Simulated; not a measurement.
# Angle-resolved view of the (001) face of hcp Y (4-atom slab), part 3 of 3

Wanted: the bands by layer, the work function or ionisation potential, and valence spectra of the (001) face of hcp Y (4-atom slab).

DFT, PBEsol, plane-wave PAW, scalar-relativistic; PAW set soft_1.

So far, work function, upper face (eV): step 3 (relaxing the atoms) 3.30; step 4 (layer-resolved bands, DOS and potential) 3.30.

### Step 5. Z+1 stand-in on atom 1

System of this step: Y15Zr. The cell holds 16 atoms: 1 Zr and 15 Y. Cell: a = 7.295 Å, b = 7.295 Å, c = 24.596 Å, α = 90.0°, β = 90.0°, γ = 120.0°. It derives from Y. Regions: L1, 4 atoms (1 Zr and 3 Y); L2, 4 atoms (4 Y); L3, 4 atoms (4 Y); rest, 4 atoms (4 Y). Vacuum lies along c.

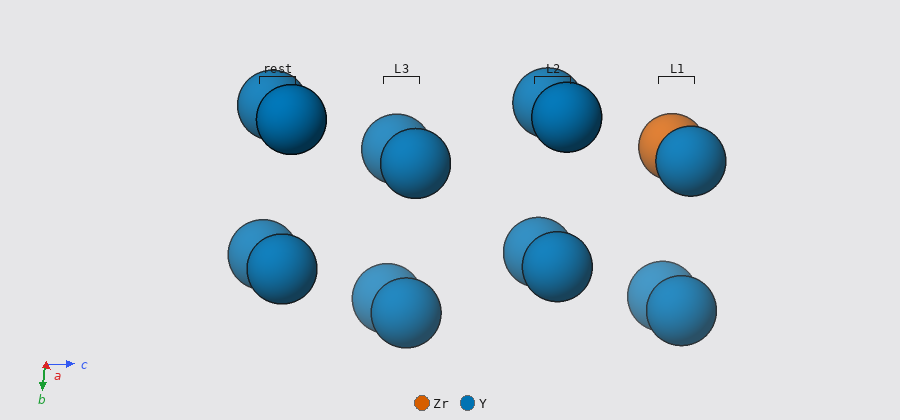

The cell of this step (zirconium orange, yttrium blue).

An atom with a screened core hole acts much like the next element, so total energies with that element on different sites give core-level shifts. The cell is repeated 2×2×1 to part the stand-in from its images.

File input.yaml:

```yaml
crystal:
  lattice:
    - [7.2948, 0.0, 0.0]
    - [-3.6474, 6.3174821156, 0.0]
    - [0.0, 0.0, 24.5959]
  atoms:
    - { symbol: Zr, position: [0.1666666667, 0.3333333333, 0.668014191] }
    - { symbol: "Y", position: [0.1666666667, 0.8333333333, 0.668014191] }
    - { symbol: "Y", position: [0.6666666667, 0.3333333333, 0.668014191] }
    - { symbol: "Y", position: [0.6666666667, 0.8333333333, 0.668014191] }
    - { symbol: "Y", position: [0.3333333333, 0.1666666667, 0.558247513] }
    - { symbol: "Y", position: [0.3333333333, 0.6666666667, 0.558247513] }
    - { symbol: "Y", position: [0.8333333333, 0.1666666667, 0.558247513] }
    - { symbol: "Y", position: [0.8333333333, 0.6666666667, 0.558247513] }
    - { symbol: "Y", position: [0.1666666667, 0.3333333333, 0.441752487] }
    - { symbol: "Y", position: [0.1666666667, 0.8333333333, 0.441752487] }
    - { symbol: "Y", position: [0.6666666667, 0.3333333333, 0.441752487] }
    - { symbol: "Y", position: [0.6666666667, 0.8333333333, 0.441752487] }
    - { symbol: "Y", position: [0.3333333333, 0.1666666667, 0.331985809] }
    - { symbol: "Y", position: [0.3333333333, 0.6666666667, 0.331985809] }
    - { symbol: "Y", position: [0.8333333333, 0.1666666667, 0.331985809] }
    - { symbol: "Y", position: [0.8333333333, 0.6666666667, 0.331985809] }
kpoints:
  mp_grid: { grid: [6, 6, 1] }
scf:
  occupations: { method: fermi_dirac, width: 0.05 }
  n_extra_bands: 10
hamiltonian:
  xc: pbesol
  pseudopotentials: { kind: paw, paw: { folder: soft_1 }, xc_functional: pbe }
output:
  forces: true
  write_potential: true
  volumetric_format: []
efield:
  axis: 3
  dipole_correction: true
```

Started as:

```console
$ dft run input.yaml --threads 4 --pin off --max-ram 14336MiB --backend cpu --events-out ev --progress --plain --runs-dir out
```

Numbers of over 12 decimals in the logs are rounded to 6 here.

The program printed:

```text
[...]
Crystal: 16 atoms, lattice volume = 1133.496 Å³
Basis set: ecut = 420 eV, 22139 PW (Γ), exchange–correlation on 100×100×360 points (8 copies of the dense FFT grid, shifted against one another)
Bands: 99, of which v1, the nominal top of the filled ones, is band 89 counted from 1 (88 counted from 0)
Symmetry: 6 space group operations
[...]
k-points: 7 of 36 (time reversal used)
[...]
SCF iter   1: F=—  HF=-61057.568051 eV  |F-HF|=—  |Δ(HF+E_count)|=         —  Δρ=2.16e-2  dr2=1.11e2  ethr=3.10e-3  p=-0.000 e·Å  D=-3.24e-8 V/Å  ΔV_dip=0.00 eV  dr2_dipole=2.30e-1  V_vac-E_F(+/−)=6.50/6.50 eV  ⟨swp⟩=9.7  Hψ=3119  notcnv=0
efield: sawtooth ramp at fractional position 0.9500 (placed from the atoms, in the widest stretch of the axis that holds none; the zero of the levels goes with the place), width 0.1000; the density the first Hamiltonian is built on has a dipole p = -0.000 e·Å; the dipole correction subtracts the counter field D = -3.24e-8 V/Å, which shifts the + side's vacuum level by +0.00 eV against the − side's; the planar-averaged density in the ramp window peaks in size at 3.6e-7 e/Å³
[...]
SCF iter   2: F=—  HF=-61063.477487 eV  |F-HF|=—  |Δ(HF+E_count)|=    5.91e0  Δρ=3.09e-2  dr2=3.95e2  ethr=3.10e-3  p=0.147 e·Å  D=2.34e-2 V/Å  ΔV_dip=-0.58 eV  dr2_dipole=8.93e0  V_vac-E_F(+/−)=0.22/0.79 eV  ⟨swp⟩=15.9  Hψ=4393  notcnv=0  recentre
[...]
SCF iter  14: F=-61047.814269 eV  HF=-61047.814269 eV  |F-HF|=2.60e-8  |Δ(HF+E_count)|=   4.07e-8  Δρ=7.24e-7  dr2=3.60e-8  ethr=5.65e-11  p=-0.035 e·Å  D=-5.53e-3 V/Å  ΔV_dip=0.14 eV  dr2_dipole=9.35e-13  V_vac-E_F(+/−)=3.42/3.29 eV  ⟨swp⟩=26.6  Hψ=6926  notcnv=0
SCF 1 converged in 14 iterations: F = -61047.814269 eV  dr2 = 3.60e-8
[...]
SCF converged after 14 iterations
Free energy (F): -61047.814269 eV
[...]
Internal energy: -61047.466669 eV  (E = F + TS)
E sigma→0 (E₀):  -61047.640469 eV
Entropy (-TS):   -0.347600 eV (-21.725 meV/atom)
Fermi energy:    2.603101 eV
Dipole field:    D = -0.005533 V/Å  (p = -0.034661 e·Å, saw-weighted, corrected)
Work function:   Φ+ = 3.4242 eV   Φ− = 3.2881 eV
Levels:          The Fermi level and band energies are counted from a zero that moves with the ramp; work functions are not
[...]
--- Forces (eV/Å), atoms counted from 1 ---
  atom   1  Zr    -0.00000000    -0.00000000    -1.00622288
  atom   2  Y      0.03169282     0.01829786     0.04032527
  atom   3  Y      0.00000000    -0.03659572     0.04032527
  atom   4  Y     -0.03169282     0.01829786     0.04032527
  atom   5  Y     -0.23620378     0.13637232     0.29238098
  atom   6  Y      0.00000000    -0.27274463     0.29238098
  atom   7  Y      0.23620378     0.13637232     0.29238098
  atom   8  Y     -0.00000000     0.00000000    -0.17838154
  atom   9  Y      0.00000000    -0.00000000    -0.01240441
  atom  10  Y     -0.01221698    -0.00705348     0.09038508
  atom  11  Y      0.00000000     0.01410696     0.09038508
  atom  12  Y      0.01221698    -0.00705348     0.09038508
  atom  13  Y     -0.01442247     0.00832682    -0.01343457
  atom  14  Y      0.00000000    -0.01665364    -0.01343457
  atom  15  Y      0.01442247     0.00832682    -0.01343457
  atom  16  Y      0.00000000     0.00000000    -0.03199644
  max |Σ_I F_I| component: 3.50e-5 eV/Å
--- Band table (eV; the first three rows and the last of 7) ---
  k-point 0: bands = [... 85 lower, 2.3692, 2.5722, 2.5735, 2.5735, 2.7575, 2.7755, 3.0978, 3.0978, ... 6 higher]
  k-point 1: bands = [... 85 lower, 2.4146, 2.5346, 2.5567, 2.5610, 2.7653, 2.7845, 3.0468, 3.0484, ... 6 higher]
  k-point 2: bands = [... 85 lower, 2.4457, 2.5389, 2.5422, 2.5632, 2.6945, 2.7859, 2.8229, 2.8630, ... 6 higher]
  k-point 6: bands = [... 85 lower, 2.4299, 2.4658, 2.4875, 2.5244, 2.6542, 2.6542, 2.6736, 2.7354, ... 6 higher]
```

Elapsed: 78 s, on 4 threads of Intel Xeon at 2.50GHz (Skylake/Cascade Lake), shared host; peak memory 2.6 GiB; 4.9 min of CPU time.

This step gave:

```yaml
free_energy: -61047.8143 eV
energy_at_zero_smearing: -61047.6405 eV
smearing_term_ts: 0.3476 eV
fermi_energy: 2.603 eV
symmetry_operations: 6
```

### Step 6. Z+1 stand-in on atom 5

System of this step: Y15Zr. The cell holds 16 atoms: 15 Y and 1 Zr. Its edges and angles: a = 7.295 Å, b = 7.295 Å, c = 24.596 Å, α = 90.0°, β = 90.0°, γ = 120.0°. It derives from Y. Regions: L1, 4 atoms (4 Y); L2, 4 atoms (1 Zr and 3 Y); L3, 4 atoms (4 Y); rest, 4 atoms (4 Y). Vacuum lies along c.

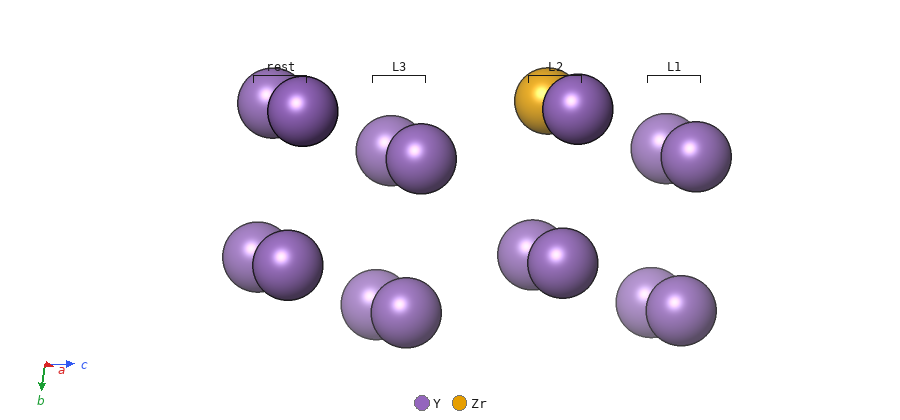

The cell of this step (yttrium purple, zirconium orange).

The same swap on atom 5.

Edit input.yaml of step 5 so:

```diff
@@ -6,3 +6,3 @@
   atoms:
-    - { symbol: Zr, position: [0.1666666667, 0.3333333333, 0.668014191] }
+    - { symbol: "Y", position: [0.1666666667, 0.3333333333, 0.668014191] }
     - { symbol: "Y", position: [0.1666666667, 0.8333333333, 0.668014191] }
@@ -10,3 +10,3 @@
     - { symbol: "Y", position: [0.6666666667, 0.8333333333, 0.668014191] }
-    - { symbol: "Y", position: [0.3333333333, 0.1666666667, 0.558247513] }
+    - { symbol: Zr, position: [0.3333333333, 0.1666666667, 0.558247513] }
     - { symbol: "Y", position: [0.3333333333, 0.6666666667, 0.558247513] }
```

The program printed:

```text
[...]
Crystal: 16 atoms, lattice volume = 1133.496 Å³
Basis set: ecut = 420 eV, 22139 PW (Γ), exchange–correlation on 100×100×360 points (8 copies of the dense FFT grid, shifted against one another)
Bands: 99, of which v1, the nominal top of the filled ones, is band 89 counted from 1 (88 counted from 0)
Symmetry: 6 space group operations
[...]
k-point 0: bands = [... 85 lower, 2.4022, 2.5568, 2.5627, 2.5627, 2.7781, 2.7909, 3.1695, 3.1696, ... 6 higher]
  k-point 1: bands = [... 85 lower, 2.4428, 2.5363, 2.5467, 2.5571, 2.7778, 2.8113, 3.1061, 3.1349, ... 6 higher]
  k-point 2: bands = [... 85 lower, 2.4561, 2.5775, 2.5809, 2.5969, 2.7065, 2.8221, 2.8890, 2.9046, ... 6 higher]
  k-point 6: bands = [... 85 lower, 2.4634, 2.4814, 2.4985, 2.5546, 2.6568, 2.6745, 2.7298, 2.8581, ... 6 higher]
[key lines of the parts left out:]
SCF converged after 13 iterations
Free energy (F): -61048.313467 eV
Fermi energy:    2.630056 eV
Dipole field:    D = -0.001980 V/Å  (p = -0.012405 e·Å, saw-weighted, corrected)
Work function:   Φ+ = 3.3380 eV   Φ− = 3.2893 eV
```

Wall time 69 s (4 threads); peak memory 2.6 GiB; 4.3 min of CPU time.

This step gave:

- free energy: -61048.3135 eV
- energy at zero smearing: -61048.1524 eV
- smearing term TS: 0.3221 eV
- Fermi energy: 2.630 eV

### Step 7. Z+1 stand-in on atom 9

System of this step: Y15Zr. The cell holds 16 atoms: 15 Y and 1 Zr. Its edges and angles: a = 7.295 Å, b = 7.295 Å, c = 24.596 Å, α = 90.0°, β = 90.0°, γ = 120.0°. It derives from Y. Regions: L1, 4 atoms (4 Y); L2, 4 atoms (4 Y); L3, 4 atoms (1 Zr and 3 Y); rest, 4 atoms (4 Y). Vacuum lies along c.

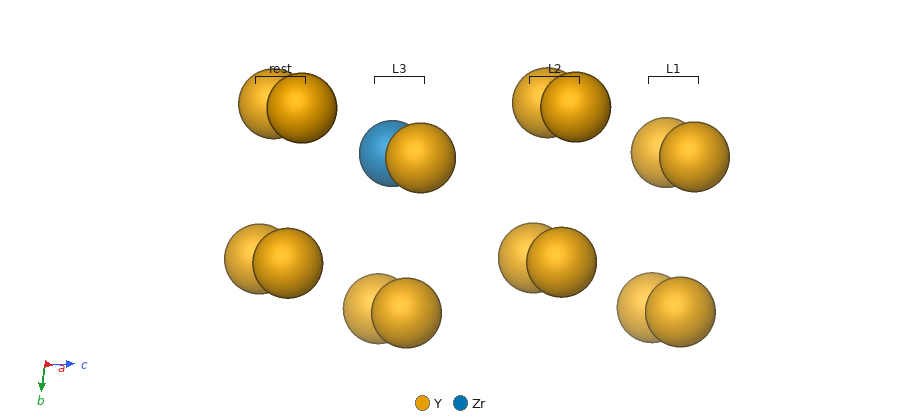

The cell of this step (yttrium orange, zirconium blue).

The same swap on atom 9.

Edit input.yaml of step 6 so:

```diff
@@ -10,3 +10,3 @@
     - { symbol: "Y", position: [0.6666666667, 0.8333333333, 0.668014191] }
-    - { symbol: Zr, position: [0.3333333333, 0.1666666667, 0.558247513] }
+    - { symbol: "Y", position: [0.3333333333, 0.1666666667, 0.558247513] }
     - { symbol: "Y", position: [0.3333333333, 0.6666666667, 0.558247513] }
@@ -14,3 +14,3 @@
     - { symbol: "Y", position: [0.8333333333, 0.6666666667, 0.558247513] }
-    - { symbol: "Y", position: [0.1666666667, 0.3333333333, 0.441752487] }
+    - { symbol: Zr, position: [0.1666666667, 0.3333333333, 0.441752487] }
     - { symbol: "Y", position: [0.1666666667, 0.8333333333, 0.441752487] }
```

The program printed:

```text
[...]
Crystal: 16 atoms, lattice volume = 1133.496 Å³
Basis set: ecut = 420 eV, 22139 PW (Γ), exchange–correlation on 100×100×360 points (8 copies of the dense FFT grid, shifted against one another)
Bands: 99, of which v1, the nominal top of the filled ones, is band 89 counted from 1 (88 counted from 0)
Symmetry: 6 space group operations
[...]
k-point 0: bands = [... 85 lower, 2.4022, 2.5568, 2.5627, 2.5627, 2.7781, 2.7909, 3.1695, 3.1696, ... 6 higher]
  k-point 1: bands = [... 85 lower, 2.4428, 2.5363, 2.5467, 2.5571, 2.7778, 2.8112, 3.1061, 3.1349, ... 6 higher]
  k-point 2: bands = [... 85 lower, 2.4561, 2.5775, 2.5809, 2.5969, 2.7065, 2.8221, 2.8890, 2.9046, ... 6 higher]
  k-point 6: bands = [... 85 lower, 2.4633, 2.4814, 2.4985, 2.5546, 2.6568, 2.6745, 2.7298, 2.8581, ... 6 higher]
[key lines of the parts left out:]
SCF converged after 14 iterations
Free energy (F): -61048.313467 eV
Fermi energy:    2.630039 eV
Dipole field:    D = 0.001989 V/Å  (p = 0.012461 e·Å, saw-weighted, corrected)
Work function:   Φ+ = 3.2889 eV   Φ− = 3.3378 eV
```

The job ended after 76 s (4 threads; peak memory 2.6 GiB).

This step gave:

```
smearing term TS : 0.3220 eV
```

### Step 8. Z+1 stand-in on atom 13

System of this step: Y15Zr. The cell holds 16 atoms: 15 Y and 1 Zr. Its edges and angles: a = 7.295 Å, b = 7.295 Å, c = 24.596 Å, α = 90.0°, β = 90.0°, γ = 120.0°. It derives from Y. Regions: L1, 4 atoms (4 Y); L2, 4 atoms (4 Y); L3, 4 atoms (4 Y); rest, 4 atoms (1 Zr and 3 Y). Vacuum lies along c.

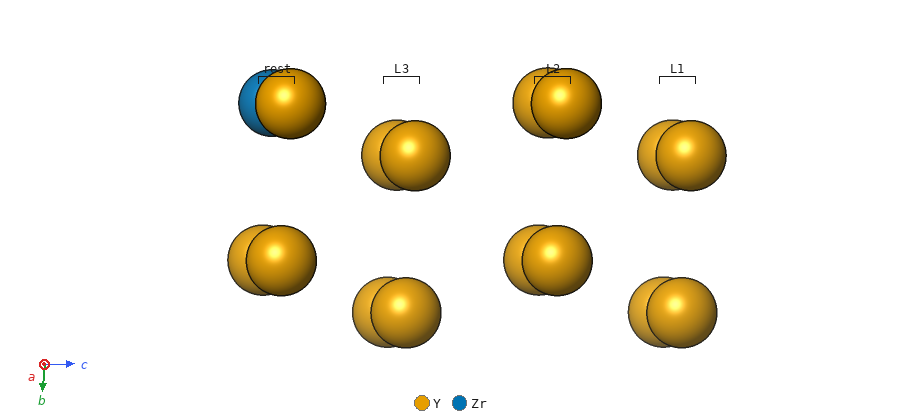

The cell of this step (yttrium orange, zirconium blue).

The same swap on atom 13.

Edit input.yaml of step 7 so:

```diff
@@ -14,3 +14,3 @@
     - { symbol: "Y", position: [0.8333333333, 0.6666666667, 0.558247513] }
-    - { symbol: Zr, position: [0.1666666667, 0.3333333333, 0.441752487] }
+    - { symbol: "Y", position: [0.1666666667, 0.3333333333, 0.441752487] }
     - { symbol: "Y", position: [0.1666666667, 0.8333333333, 0.441752487] }
@@ -18,3 +18,3 @@
     - { symbol: "Y", position: [0.6666666667, 0.8333333333, 0.441752487] }
-    - { symbol: "Y", position: [0.3333333333, 0.1666666667, 0.331985809] }
+    - { symbol: Zr, position: [0.3333333333, 0.1666666667, 0.331985809] }
     - { symbol: "Y", position: [0.3333333333, 0.6666666667, 0.331985809] }
```

The program printed:

```text
[...]
Crystal: 16 atoms, lattice volume = 1133.496 Å³
Basis set: ecut = 420 eV, 22139 PW (Γ), exchange–correlation on 100×100×360 points (8 copies of the dense FFT grid, shifted against one another)
Bands: 99, of which v1, the nominal top of the filled ones, is band 89 counted from 1 (88 counted from 0)
Symmetry: 6 space group operations
[...]
k-point 0: bands = [... 85 lower, 2.3692, 2.5722, 2.5735, 2.5735, 2.7575, 2.7755, 3.0978, 3.0978, ... 6 higher]
  k-point 1: bands = [... 85 lower, 2.4146, 2.5346, 2.5567, 2.5610, 2.7653, 2.7845, 3.0468, 3.0484, ... 6 higher]
  k-point 2: bands = [... 85 lower, 2.4457, 2.5389, 2.5422, 2.5632, 2.6945, 2.7859, 2.8229, 2.8630, ... 6 higher]
  k-point 6: bands = [... 85 lower, 2.4299, 2.4658, 2.4875, 2.5244, 2.6542, 2.6542, 2.6736, 2.7354, ... 6 higher]
[key lines of the parts left out:]
SCF converged after 14 iterations
Free energy (F): -61047.814269 eV
Fermi energy:    2.603102 eV
Dipole field:    D = 0.005544 V/Å  (p = 0.034725 e·Å, saw-weighted, corrected)
Work function:   Φ+ = 3.2880 eV   Φ− = 3.4244 eV
```

Run time: 77 s. Hardware: 4 threads; peak memory 2.6 GiB.

Numbers from this step:

| Quantity | Value |
| --- | --- |
| free energy | -61047.8143 eV |
| energy at zero smearing | -61047.6405 eV |
| smearing term TS | 0.3476 eV |
| Fermi energy | 2.603 eV |

### Step 9. Shifts from the Z+1 runs

An atom with a screened core hole acts like the next element, so the difference of two such total energies is the shift between the two sites; positive is more bound. Shifts count from the last listed atom of each element.

| atom | region | replaced by | shell meant | free energy (eV) | shift (eV) |
| --- | --- | --- | --- | --- | --- |
| Y1 | layer 1 | Zr | 3d | -61047.814 | +0.00 |
| Y5 | layer 2 | Zr | 3d | -61048.313 | -0.50 |
| Y9 | layer 3 | Zr | 3d | -61048.313 | -0.50 |
| Y13 | other layers | Zr | 3d | -61047.814 | +0.00 |

The stand-in's nearest image is 7.3 Å away. The method gives no absolute levels and the same shift for every shell of an atom. Sites with equal energies can be equivalent by symmetry.

### Step 10. Summary of results

```yaml
work_function: 3.30 eV
y_4d_centre_of_the_filled_part_above_minus_10_ev_from_the_plotted_curve_layer_1: -0.83 eV
y_4d_centre_of_the_filled_part_above_minus_10_ev_from_the_plotted_curve_layer_3: -0.91 eV
y_core_shifts_among_the_listed_atoms_from_the_last_listed_one: -0.50 to +0.00 eV
```

The Fermi level of the (001) face of hcp Y (4-atom slab) lies 3.30 eV below the vacuum. Core shifts by the Z+1 route: Y -0.50 to +0.00 eV. Among the sites run, the most bound Y 3d level is that of Y1 (layer 1), tied with Y13, bonded to 9 Y; the least bound, 0.50 eV shallower, that of Y9 (layer 3), tied with Y5, bonded to 12 Y. At 21.2 eV the valence spectrum has its highest listed peak within 10.8 eV at 0.2 eV (Y 4d). At 1486.7 eV the valence spectrum has its highest listed peak within 13 eV at 0.1 eV (Y 4d), and the deeper Y 4p line at 22.6 eV is higher still (without the spin–orbit splitting that a measurement shows). The shell named is the one with most of the intensity, cross sections included, not always the one with most states there. Small or evenly spaced maxima in the DOS and spectra can be ripples of the k-mesh or the slab's few quantum-well levels. The slab's own atoms span 8.3 Å, so bulk bands appear as a few quantum-well levels, and states of the two faces can mix.

[Logs are printed without paths, hosts, clocks, repeated set-up lines and the standing remarks that a program may print on its own settings, such as how far it seeks lower states.]

[Hosts, paths, dates, database ids (printed as entryN), source tags and the programs' standing remarks are cut or masked in the printed files.]

[Maps of the electrostatic potential energy from the program leave out the sawtooth potential of an applied field or a dipole correction, so their vacuum need not be flat; work functions include it.]
